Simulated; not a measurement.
**BP (F-43m): C_P, q = 0**

One charge state (0) of a substitutional impurity in BP (F-43m), run in a cell of 54 host atoms with 1 P taken out and 1 C put in.

Calculated with an electronic-structure code; plane-wave PAW DFT, r2SCAN; relaxation and single points of a defect supercell.

## (1) The starting structure

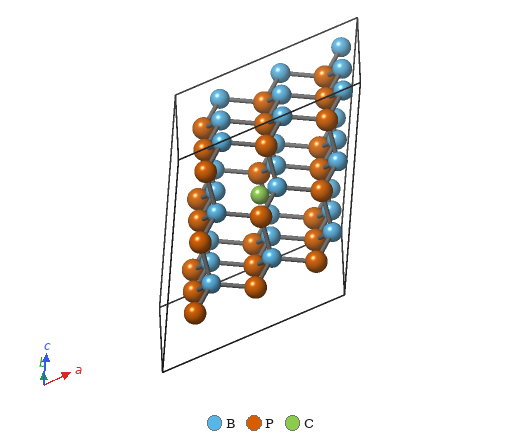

The cell as given, slightly off an axis (boron blue, phosphorus orange, carbon green).

The cell holds 54 atoms: 27 B, 26 P and 1 C. Its edges and angles: a = 9.623 Å, b = 9.623 Å, c = 9.623 Å, α = 60.0°, β = 60.0°, γ = 60.0°. It derives from BP (space group F-43m). Nearest the centre at fractional (0.250, 0.583, 0.583): C10 at 0.00 Å, B35 at 1.96 Å, B29 at 1.96 Å, B17 at 1.96 Å, B33 at 1.96 Å, P28 at 3.21 Å, P14 at 3.21 Å, P6 at 3.21 Å.

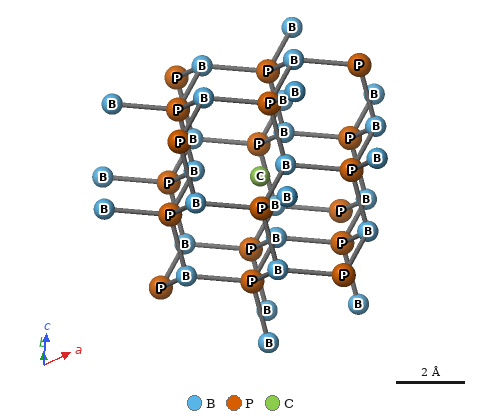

The atoms within 5 Å of the centre.

As a file:

```xyz
54
Lattice="0.0000 6.8046 6.8046 6.8046 0.0000 6.8046 6.8046 6.8046 0.0000" Properties=species:S:1:pos:R:3 pbc="T T T"
B     0.0000    0.0000    0.0000
P     3.4023    3.4023    3.4023
B     2.2682    2.2682    0.0000
P     5.6705    5.6705    3.4023
B     4.5364    4.5364    0.0000
P     7.9386    7.9386    3.4023
B     2.2682    0.0000    2.2682
P     5.6705    3.4023    5.6705
B     4.5364    2.2682    2.2682
C     7.9386    5.6705    5.6705
B     6.8046    4.5364    2.2682
P    10.2068    7.9386    5.6705
B     4.5364    0.0000    4.5364
P     7.9386    3.4023    7.9386
B     6.8046    2.2682    4.5364
P    10.2068    5.6705    7.9386
B     9.0727    4.5364    4.5364
P    12.4750    7.9386    7.9386
B     0.0000    2.2682    2.2682
P     3.4023    5.6705    5.6705
B     2.2682    4.5364    2.2682
P     5.6705    7.9386    5.6705
B     4.5364    6.8046    2.2682
P     7.9386   10.2068    5.6705
B     2.2682    2.2682    4.5364
P     5.6705    5.6705    7.9386
B     4.5364    4.5364    4.5364
P     7.9386    7.9386    7.9386
B     6.8046    6.8046    4.5364
P    10.2068   10.2068    7.9386
B     4.5364    2.2682    6.8046
P     7.9386    5.6705   10.2068
B     6.8046    4.5364    6.8046
P    10.2068    7.9386   10.2068
B     9.0727    6.8046    6.8046
P    12.4750   10.2068   10.2068
B     0.0000    4.5364    4.5364
P     3.4023    7.9386    7.9386
B     2.2682    6.8046    4.5364
P     5.6705   10.2068    7.9386
B     4.5364    9.0727    4.5364
P     7.9386   12.4750    7.9386
B     2.2682    4.5364    6.8046
P     5.6705    7.9386   10.2068
B     4.5364    6.8046    6.8046
P     7.9386   10.2068   10.2068
B     6.8046    9.0727    6.8046
P    10.2068   12.4750   10.2068
B     4.5364    4.5364    9.0727
P     7.9386    7.9386   12.4750
B     6.8046    6.8046    9.0727
P    10.2068   10.2068   12.4750
B     9.0727    9.0727    9.0727
P    12.4750   12.4750   12.4750
```

Known beforehand: the electronic dielectric constant, 9.31, and the static one, 9.42, computed on the host (DFPT, PBEsol, on the r2SCAN cell), and a cell off the functional's own equilibrium shifts the ionic part.

The cell's shortest repeat is 9.6 Å.

The total moment is held at 1 μB.

## (2) Relaxing the atoms, r2SCAN

Random displacements of about 0.05 Å break the site symmetry at the start, so that the relaxation can reach a distorted minimum if there is one. Forces are taken on a 2×2×2 shifted mesh. The electron count is odd, so at least one spin is unpaired; this run locks the moment at 1 μB.

Contents of q0_M1.relax/input.yaml:

```yaml
crystal:
  lattice:
    - [0.0, 2.26818541, 2.26818541]
    - [2.26818541, 0.0, 2.26818541]
    - [2.26818541, 2.26818541, 0.0]
  atoms:
    - { symbol: B, position: [0.0, 0.0, 0.0] }
    - { symbol: P, position: [0.75, 0.75, 0.75] }
  supercell: [3, 3, 3]
  defects: [{ substitution: { at: 9, symbol: C } }]
basis:
  ecutwfc: 500
  xc_grid: 2
hamiltonian:
  xc: r2scan
  pseudopotentials: { kind: paw, paw: { folder: soft_1 } }
kpoints:
  mp_grid: { grid: [2, 2, 2], shift: [0.5, 0.5, 0.5] }
magnetization:
  spin_polarized: true
  initial_magnetization: 1
  spin_locking: { lock_magnetization: hard }
scf:
  occupations: { method: fixed }
  max_iter: 100
output:
  forces: true
  charged_corrections: { epsilon: 9.31, static_epsilon: 9.42 }
relax:
  f_tol: 0.02
  max_steps: 80
  random_displacement: { amplitude: 0.05, seed: 2479 }
checkpoint:
  write: "../q0_M1.relax.run"
  compress: false
  write_wavefunctions: true
  write_every: 100000
```

Launch:

```bash
$ dft run input.yaml --threads 4 --pin off --max-ram 7536MiB --backend cpu --events-out ev --progress --plain --runs-dir out
```

Numbers of over 12 decimals in the logs are rounded to 6 here.

Output:

```text
[... repeated set-up lines and file paths are left out, and long positions are rounded to six places ...]
Warning: This run holds its total moment fixed (magnetization.spin_locking.lock_magnetization: hard) and mixes its density by anderson or broyden (scf.mixing.algorithm, typed or taken by auto). [...]
Engine: dft, aarch64-unknown-linux-gnu
Pseudopotentials: kind: paw
Pseudopotential: B, paw, valence charge 3, recommended cutoff 500 eV (meta_gga), soft_1/B.paw
Pseudopotential: P, paw, valence charge 5, recommended cutoff 500 eV (meta_gga), soft_1/P.paw
Pseudopotential: C, paw, valence charge 4, recommended cutoff 500 eV (meta_gga), soft_1/C.paw
Functional definition: r2SCAN
  parameter k0 = 0.174
  parameter k1 = 0.065
  parameter a1 = 4.9479
  exchange = r2scan_x(k0 = k0, k1 = k1, a1 = a1)
  correlation = r2scan_c
Crystal: 54 atoms, lattice volume = 630.129 Å³
Basis set: ecut = 500 eV, 16049 PW (Γ), exchange–correlation on 144×144×144 points (8 copies of the dense FFT grid, shifted against one another)
Bands: 162, of which v1, the nominal top of the filled ones, is band 108 counted from 1 (107 counted from 0)
Symmetry: 1 space group operations
k-points: 4 of 8 (time reversal used)
Non-local potential: B, projectors of the file, l = 0: 2, l = 1: 2, l = 2: 1
Non-local potential: P, projectors of the file, l = 0: 2, l = 1: 2, l = 2: 1
Non-local potential: C, projectors of the file, l = 0: 2, l = 1: 2, l = 2: 1
PAW form: soft (Blöchl's): semilocal exchange-correlation on the pseudo side does not see the compensation charge
PAW frozen core: B, regenerated for the run's functional (the file was generated under x = pbe(κ = 0.804, μ = 0.219515), c = pbe(β = 0.066725))
PAW frozen core: P, regenerated for the run's functional (the file was generated under x = pbe(κ = 0.804, μ = 0.219515), c = pbe(β = 0.066725))
PAW frozen core: C, regenerated for the run's functional (the file was generated under x = pbe(κ = 0.804, μ = 0.219515), c = pbe(β = 0.066725))
PAW one-centre angular grid: B, 302 points (default); XC on 223 of its mesh's 2233 points in the sphere
PAW one-centre angular grid: P, 302 points (default); XC on 160 Gauss nodes
PAW one-centre angular grid: C, 302 points (default); XC on 219 of its mesh's 2255 points in the sphere
Initial density: superposition of atomic densities (chi_scale 0.1, normalization cell, long waves kept (reshape's long-wave potential 0.13 eV rms))
Starting moments: Σ|m| = 1 μB on 54 of 54 sites
Initial wavefunctions: pseudopotential atomic-orbital guess
Functional: x = r2scan, c = r2scan; τ floored in thin density (d = 2e-4 eV/Å³)
SCF iter   1: F=—  HF=-24246.808182 eV  |F-HF|=—  |Δ(HF+E_count)|=         —  Δρ=4.21e-2 (↑4.21e-2 ↓4.13e-2)  dr2=4.63e1  dr2_τ=1.37e0  dr2_m=9.84e-3  M=1.000 μB ∫|m|=1.001 μB  β_m=1.20  ethr=3.10e-3  ⟨swp⟩=5.8  Hψ=4626  notcnv=0  defer=392
preconditioner: auto → Resta (q_TF=auto, 2.281 Å⁻¹)  ε∞=4.5  [insulator: Δε(μ)=0.077 eV  Ē_g=11.654 eV  n_scr=136 (ndim 8)  ℏωp=21.7 eV  f_vac=0.000  ε∞_Penn≈4.5]
spin=Collinear: Resta preconditioning applied to the charge; magnetization (m = ρ↑ − ρ↓) channel mixes plain (no charge-response kernel on spin).
SCF iter   2: F=—  HF=-24240.708268 eV  |F-HF|=—  |Δ(HF+E_count)|=    6.10e0  Δρ=2.90e-2 (↑2.90e-2 ↓2.89e-2)  dr2=2.11e1  dr2_τ=4.54e-2  dr2_m=4.24e-4  M=1.000 μB ∫|m|=1.080 μB  β_m=1.20  ethr=3.10e-3  ⟨swp⟩=2.0  Hψ=2110  notcnv=0  defer=405  κ⁻¹=1.0e0(r=1)
SCF iter   3: F=—  HF=-24237.724715 eV  |F-HF|=—  |Δ(HF+E_count)|=    2.98e0  Δρ=1.03e-2 (↑1.02e-2 ↓1.03e-2)  dr2=2.43e0  dr2_τ=9.44e-3  dr2_m=4.30e-4  M=1.000 μB ∫|m|=1.128 μB  β_m=1.20  ethr=3.10e-3  ⟨swp⟩=2.0  Hψ=1816  notcnv=0  defer=401  κ⁻¹=6.5e-2(r=2)
SCF iter   4: F=—  HF=-24237.647037 eV  |F-HF|=—  |Δ(HF+E_count)|=   7.77e-2  Δρ=4.97e-3 (↑4.97e-3 ↓4.94e-3)  dr2=6.44e-1  dr2_τ=1.79e-3  dr2_m=4.39e-5  M=1.000 μB ∫|m|=1.095 μB  β_m=1.20  ethr=1.13e-3  ⟨swp⟩=3.0  Hψ=1578  notcnv=0  defer=420  κ⁻¹=7.0e-3(r=3)
SCF iter   5: F=—  HF=-24237.620885 eV  |F-HF|=—  |Δ(HF+E_count)|=   2.62e-2  Δρ=9.62e-4 (↑9.30e-4 ↓9.62e-4)  dr2=1.30e-2  dr2_τ=4.21e-4  dr2_m=1.30e-4  M=1.000 μB ∫|m|=1.067 μB  β_m=1.20  ethr=2.99e-4  ⟨swp⟩=3.0  Hψ=1794  notcnv=0  defer=420  κ⁻¹=8.5e-5(r=4)
SCF iter   6: F=—  HF=-24237.625435 eV  |F-HF|=—  |Δ(HF+E_count)|=   4.55e-3  Δρ=6.29e-4 (↑6.29e-4 ↓6.16e-4)  dr2=4.58e-3  dr2_τ=1.36e-4  dr2_m=8.75e-6  M=1.000 μB ∫|m|=1.085 μB  β_m=1.20  ethr=6.05e-6  ⟨swp⟩=2.6  Hψ=1592  notcnv=0  defer=420  κ⁻¹=5.8e-5(r=5)
SCF iter   7: F=—  HF=-24237.627996 eV  |F-HF|=—  |Δ(HF+E_count)|=   2.56e-3  Δρ=2.12e-4 (↑2.04e-4 ↓2.12e-4)  dr2=6.14e-4  dr2_τ=1.14e-5  dr2_m=1.67e-5  M=1.000 μB ∫|m|=1.089 μB  β_m=1.20  ethr=2.13e-6  ⟨swp⟩=3.0  Hψ=2172  notcnv=0  defer=420  κ⁻¹=1.0e-5(r=6)
SCF iter   8: F=—  HF=-24237.628375 eV  |F-HF|=—  |Δ(HF+E_count)|=   3.79e-4  Δρ=7.51e-5 (↑7.51e-5 ↓7.24e-5)  dr2=8.92e-5  dr2_τ=7.39e-7  dr2_m=1.06e-6  M=1.000 μB ∫|m|=1.083 μB  β_m=1.20  ethr=2.85e-7  ⟨swp⟩=2.0  Hψ=1629  notcnv=0  defer=420  κ⁻¹=4.0e-6(r=7)
SCF iter   9: F=—  HF=-24237.628423 eV  |F-HF|=—  |Δ(HF+E_count)|=   4.77e-5  Δρ=2.01e-5 (↑2.01e-5 ↓1.92e-5)  dr2=7.91e-6  dr2_τ=2.92e-7  dr2_m=3.00e-7  M=1.000 μB ∫|m|=1.082 μB  β_m=1.20  ethr=4.65e-9  ⟨swp⟩=3.0  Hψ=4379  notcnv=0  κ⁻¹=4.8e-7(r=8)
SCF iter  10: F=-24237.628417 eV  HF=-24237.628420 eV  |F-HF|=3.51e-6  |Δ(HF+E_count)|=   2.82e-6  Δρ=9.47e-6 (↑8.86e-6 ↓9.47e-6)  dr2=1.72e-6  dr2_τ=1.40e-7  dr2_m=1.98e-8  M=1.000 μB ∫|m|=1.082 μB  ethr=3.68e-9  ⟨swp⟩=4.0  Hψ=3108  notcnv=0
SCF 1 converged in 10 iterations: F = -24237.628417 eV  dr2 = 1.72e-6
  greatest PAW one-centre occupation: 0.766 electrons in one spin orbital (limit 2), on the P atom at site 35 (counted from 0), in its partial waves of l = 0
relax step   1: F+E_penalty+E_count = -24237.62841679 eV  Δ(F+E_penalty+E_count) = +0.000e0 eV  max|allowed force component| = 2.053e0 eV/Å  Δτ_max = 0.0000 Å  (10 SCF iters, dr2 threshold 1.00e-5 eV, accepted)
[... the SCF cycles and remarks between the steps are left out from here to the last step ...]
relax step   2: F+E_penalty+E_count = -24239.65334478 eV  Δ(F+E_penalty+E_count) = -2.025e0 eV  max|allowed force component| = 1.056e0 eV/Å  Δτ_max = 0.1752 Å  (8 SCF iters, dr2 threshold 1.00e-4 eV, accepted)
relax step   3: F+E_penalty+E_count = -24240.10799233 eV  Δ(F+E_penalty+E_count) = -4.546e-1 eV  max|allowed force component| = 2.139e-1 eV/Å  Δτ_max = 0.0987 Å  (7 SCF iters, dr2 threshold 6.97e-5 eV, accepted)
[...]
relax step   8: F+E_penalty+E_count = -24240.11442826 eV  Δ(F+E_penalty+E_count) = -2.839e-6 eV  max|allowed force component| = 2.287e-3 eV/Å  Δτ_max = 0.0002 Å  (5 SCF iters, accepted)
relax step   9: F+E_penalty+E_count = -24240.11443590 eV  Δ(F+E_penalty+E_count) = -7.640e-6 eV  max|allowed force component| = 5.117e-3 eV/Å  Δτ_max = 0.0007 Å  (7 SCF iters, accepted)
SCF iter   1: F=—  HF=-24240.114630 eV  |F-HF|=—  |Δ(HF+E_count)|=         —  Δρ=1.00e-4 (↑3.33e-5 ↓1.00e-4)  dr2=8.03e-5  dr2_τ=6.29e-6  dr2_m=8.93e-6  M=1.000 μB ∫|m|=1.074 μB  β_m=1.20  ethr=3.80e-7  ⟨swp⟩=4.0  Hψ=2572  notcnv=0  defer=420
SCF iter   2: F=—  HF=-24240.114453 eV  |F-HF|=—  |Δ(HF+E_count)|=   1.77e-4  Δρ=6.51e-5 (↑4.47e-5 ↓6.51e-5)  dr2=5.82e-5  dr2_τ=9.60e-8  dr2_m=7.99e-7  M=1.000 μB ∫|m|=1.074 μB  β_m=1.20  ethr=3.73e-8  ⟨swp⟩=2.0  Hψ=2043  notcnv=0  defer=372  κ⁻¹=1.0e0(r=1)
SCF iter   3: F=—  HF=-24240.114444 eV  |F-HF|=—  |Δ(HF+E_count)|=   9.00e-6  Δρ=3.31e-5 (↑3.31e-5 ↓2.54e-5)  dr2=1.57e-5  dr2_τ=3.20e-8  dr2_m=9.66e-8  M=1.000 μB ∫|m|=1.074 μB  β_m=1.20  ethr=2.71e-8  ⟨swp⟩=2.0  Hψ=1685  notcnv=0  defer=372  κ⁻¹=2.8e-1(r=2)
SCF iter   4: F=—  HF=-24240.114441 eV  |F-HF|=—  |Δ(HF+E_count)|=   3.13e-6  Δρ=8.66e-6 (↑8.66e-6 ↓5.66e-6)  dr2=3.52e-7  dr2_τ=4.34e-9  dr2_m=2.10e-7  M=1.000 μB ∫|m|=1.074 μB  β_m=1.20  ethr=7.31e-9  ⟨swp⟩=2.0  Hψ=1648  notcnv=0  defer=372  κ⁻¹=1.3e-2(r=3)
SCF iter   5: F=—  HF=-24240.114442 eV  |F-HF|=—  |Δ(HF+E_count)|=   1.14e-6  Δρ=2.84e-6 (↑2.67e-6 ↓2.84e-6)  dr2=1.24e-7  dr2_τ=2.94e-10  dr2_m=1.13e-9  M=1.000 μB ∫|m|=1.074 μB  β_m=1.20  ethr=4.65e-11  ⟨swp⟩=5.6  Hψ=4571  notcnv=0  κ⁻¹=9.2e-4(r=4)
SCF iter   6: F=—  HF=-24240.114442 eV  |F-HF|=—  |Δ(HF+E_count)|=   3.04e-8  Δρ=1.22e-6 (↑1.20e-6 ↓1.22e-6)  dr2=1.96e-8  dr2_τ=8.54e-11  dr2_m=5.25e-10  M=1.000 μB ∫|m|=1.074 μB  β_m=1.20  ethr=4.65e-11  ⟨swp⟩=4.0  Hψ=3324  notcnv=0  κ⁻¹=2.8e-4(r=5)
SCF iter   7: F=-24240.114442 eV  HF=-24240.114442 eV  |F-HF|=4.15e-10  |Δ(HF+E_count)|=   8.77e-9  Δρ=4.52e-7 (↑3.66e-7 ↓4.52e-7)  dr2=3.23e-9  dr2_τ=9.87e-12  dr2_m=6.20e-11  M=1.000 μB ∫|m|=1.074 μB  ethr=9.12e-12  ⟨swp⟩=3.0  Hψ=2551  notcnv=0
SCF 10 converged in 7 iterations: F = -24240.114442 eV  dr2 = 3.23e-9
relax step  10: F+E_penalty+E_count = -24240.11444183 eV  Δ(F+E_penalty+E_count) = -5.932e-6 eV  max|allowed force component| = 9.466e-3 eV/Å  Δτ_max = 0.0012 Å  (7 SCF iters, accepted)
NSCF: frozen V_eff on 4 k-points
the band table was solved once a step of the walk had ended and its energy, with any forces and stress, was formed, with the checks that follow a solve (7918 applications of the Hamiltonian). They found nothing against the state; [...]
iter 1 solved again at ethr=1.49e-12 eV; its pass at ethr=3.10e-3 eV (dr2=3.21e-9 eV) is discarded
SCF iter   1: F=—  HF=-24240.114442 eV  |F-HF|=—  |Δ(HF+E_count)|=         —  Δρ=4.51e-7 (↑3.64e-7 ↓4.51e-7)  dr2=3.22e-9  dr2_τ=1.00e-11  dr2_m=6.10e-11  M=1.000 μB ∫|m|=1.074 μB  β_m=1.20  ethr=1.49e-12  ⟨swp⟩=2.0  Hψ=4477  notcnv=0
SCF iter   2: F=-24240.114442 eV  HF=-24240.114442 eV  |F-HF|=3.89e-10  |Δ(HF+E_count)|=  6.80e-10  Δρ=3.24e-7 (↑2.90e-7 ↓3.24e-7)  dr2=1.69e-9  dr2_τ=3.76e-12  dr2_m=6.50e-12  M=1.000 μB ∫|m|=1.074 μB  ethr=1.49e-12  ⟨swp⟩=2.0  Hψ=2083  notcnv=0
SCF 11 converged in 2 iterations: F = -24240.114442 eV  dr2 = 1.69e-9
NSCF: frozen V_eff on 4 k-points
the band table was solved once a step of the walk had ended and its energy, with any forces and stress, was formed, with the checks that follow a solve (4905 applications of the Hamiltonian). They found nothing against the state; [...]
SCF converged after 2 iterations
Stability not checked: this state was not tested for a lower state beside it, because the mixer in use, unlike msr1, does not test its closes by its own steps (another_mixer; see scf.mixing.algorithm and scf.lower_state_search)
Magnetization: 1.0000 μB (108.0000 up, 107.0000 down)
Absolute magnetization: 1.0753 μB (∫|ρ↑−ρ↓|, with the PAW one-centre terms)
Spin contamination: 0.0005 ħ² per cell (⟨S²⟩ above its minimum at these occupations)
Per-site moments (μB) at R_I (Å): [(0.00991367, 0.809014), (0.010184, 0.805942), (0.014474, 0.809070), [... 51 left out ...]
Free energy (F): -24240.114442 eV
Harris-Foulkes:  -24240.114442 eV  (|F-HF|=3.89e-10)
Internal energy: -24240.114442 eV  (E = F + TS)
E sigma→0 (E₀):  -24240.114442 eV
Fermi energy:    8.933177 (↑ 8.905446, ↓ 8.933177) eV
--- Per-component energies (eV) ---
  E_band       = 479.515625
  E_kinetic    = 3246.702422
  E_local      = -1695.453276  (includes V_loc(G=0)·N_el)
  E_nonlocal   = 1040.673784
  E_hartree    = 477.877194
  E_xc         = -2708.614691
  E_vxc        = -2926.775349  (∫ρ·V_xc dr)
  E_paw        = -16965.922873  (= ΣΔE_a)
  E_vpaw       = -274.783878  (= ΣTr[D̂ρ^β])
  E_aug_tail   = 0.000008  (compensation charges beyond the density's cutoff)
  E_vtau       = 133.397523  (kinetic-family band-sum trace: ∫τ·v_τ [+ j·A + Jᵃ·Aᵃ] dr)
  E_ewald      = -7632.492397
  E_core_change = -2.884612  (= ΣΔE_core)
  E_smearing   = -0.000000  (= −TS)
  E_closure    = 0.000000  (closes the sum)
  Σ components = -24240.114442   (vs F -24240.114442, Δ=0.00e0)
--- Forces (eV/Å), atoms counted from 1 ---
  atom   1  B     -0.00080463    -0.00044824     0.00040600
  atom   2  P     -0.00156533     0.00229976    -0.00067368
  [... 5 atoms left out ...]
  atom   8  P      0.00577420     0.00336666     0.00016764
  [... 1 atom left out ...]
  atom  10  C      0.00632183    -0.00019291    -0.00947206
  [... 3 atoms left out ...]
  atom  14  P      0.00015563     0.00131614    -0.00088439
  [... 1 atom left out ...]
  atom  16  P      0.00212556    -0.00208815    -0.00082157
  atom  17  B     -0.00771103     0.00259606     0.00638465
  [... 4 atoms left out ...]
  atom  22  P      0.00093317     0.00199085    -0.00009434
  [... 3 atoms left out ...]
  atom  26  P      0.00128323     0.00052636    -0.00559679
  [... 2 atoms left out ...]
  atom  29  B     -0.00155281    -0.00062171     0.00291845
  [... 3 atoms left out ...]
  atom  33  B     -0.00650720    -0.00658866     0.00683784
  [... 1 atom left out ...]
  atom  35  B     -0.00289230     0.00141363     0.00442821
  [... 19 atoms left out ...]
  max |Σ_I F_I| component: 3.24e-3 eV/Å
--- Band table (eV; the first three rows and the last of 8) ---
  k-point 0 ↑: bands = ["-7.0509", "-6.0229", "-5.3812", "-5.3691", [... 154 left out ...] "15.0460", "15.5477", "15.5536", "15.6377"]
  k-point 1 ↑: bands = ["-6.7070", "-6.3574", "-6.0160", "-5.6824", [... 154 left out ...] "15.3902", "15.5523", "15.5590", "15.6280"]
  [... further k-points left out ...]
--- Relaxed structure (10 steps of the walk, 10 accepted, 0 SCFs on fresh bases) ---
  F+E_penalty+E_count = -24240.11444183 eV   max|allowed force component| = 9.466e-3 eV/Å
  atoms:
    - { symbol: B, position: [0.000474, -0.000617, 6.254011240037475e-5] }
    - { symbol: P, position: [0.250818, 0.249769, 0.250203] }
    [... 5 atoms left out ...]
    - { symbol: P, position: [0.250731, 0.582900, 0.254737] }
    [... 1 atom left out ...]
    - { symbol: C, position: [0.251736, 0.583283, 0.583433] }
    [... 3 atoms left out ...]
    - { symbol: P, position: [0.250783, 0.912396, 0.254421] }
    [... 1 atom left out ...]
    - { symbol: P, position: [0.250800, 0.912420, 0.583270] }
    - { symbol: B, position: [0.029721, 0.656089, 0.656936] }
    [... 4 atoms left out ...]
    - { symbol: P, position: [0.580245, 0.253860, 0.583422] }
    [... 3 atoms left out ...]
    - { symbol: P, position: [0.580319, 0.582968, 0.254294] }
    [... 2 atoms left out ...]
    - { symbol: B, position: [0.323342, 0.362582, 0.656969] }
    [... 3 atoms left out ...]
    - { symbol: B, position: [0.323383, 0.656126, 0.363489] }
    [... 1 atom left out ...]
    - { symbol: B, position: [0.323368, 0.656002, 0.656735] }
    [... 19 atoms left out ...]
```

It took 8.9 min on 4 threads of Arm Neoverse V1, shared host; peak memory 3.5 GiB; 35 min of CPU time.

(Part 1 of 2 ends here.)

[Logs are printed without paths, hosts, clocks, repeated set-up lines and the standing remarks that a program may print on its own settings, such as how far it seeks lower states.]

[Hosts, paths, dates, database ids (printed as entryN), source tags and the programs' standing remarks are cut or masked in the printed files.]

[A defect's name tells the site on which it was built; relaxed atoms can leave that site.]

[For some hosts the program warned that the k-mesh of the response run may be too coarse for force constants and the static dielectric constant; such warnings are not shown here.]
